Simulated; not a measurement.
# Structure of MgSe₂O₅

MgSe₂O₅ (space group Pbcn, No. 60), a = 6.825 Å, b = 10.393 Å and c = 6.048 Å. Cell and atoms were relaxed with r²SCAN.

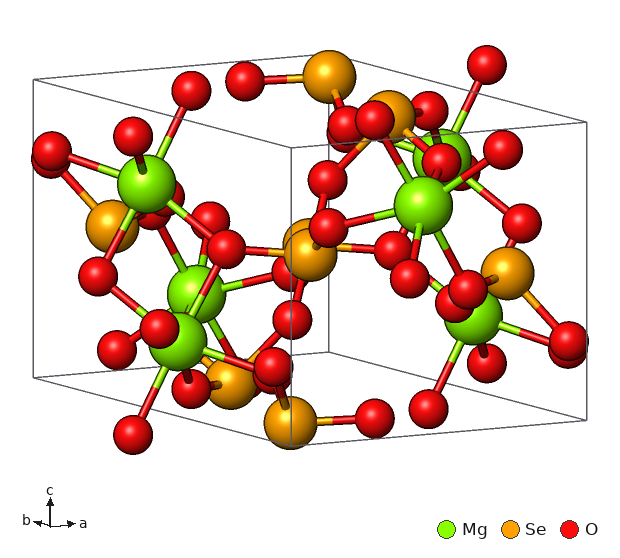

Thin lines mark the conventional cell. Atoms beyond the cell are drawn where they complete the neighbours of those inside.

## Exercises

1. How many O atoms surround each Mg, and how far away?
2. How many O atoms surround each Se, and how far away?

## Answers

1. Six O, 2.10 Å away.
2. Three O, two at 1.66–1.69 Å and one at 1.84 Å.

Whether MgSe₂O₅ takes this structure at room conditions isn't tested here.

Run time: 97 s on 4 threads of Intel Xeon 6975P-C (Granite Rapids), shared host (cell relaxation, r2SCAN, MgSe2O5, 32 atoms, k-mesh 4×3×5, cutoff 500 eV).
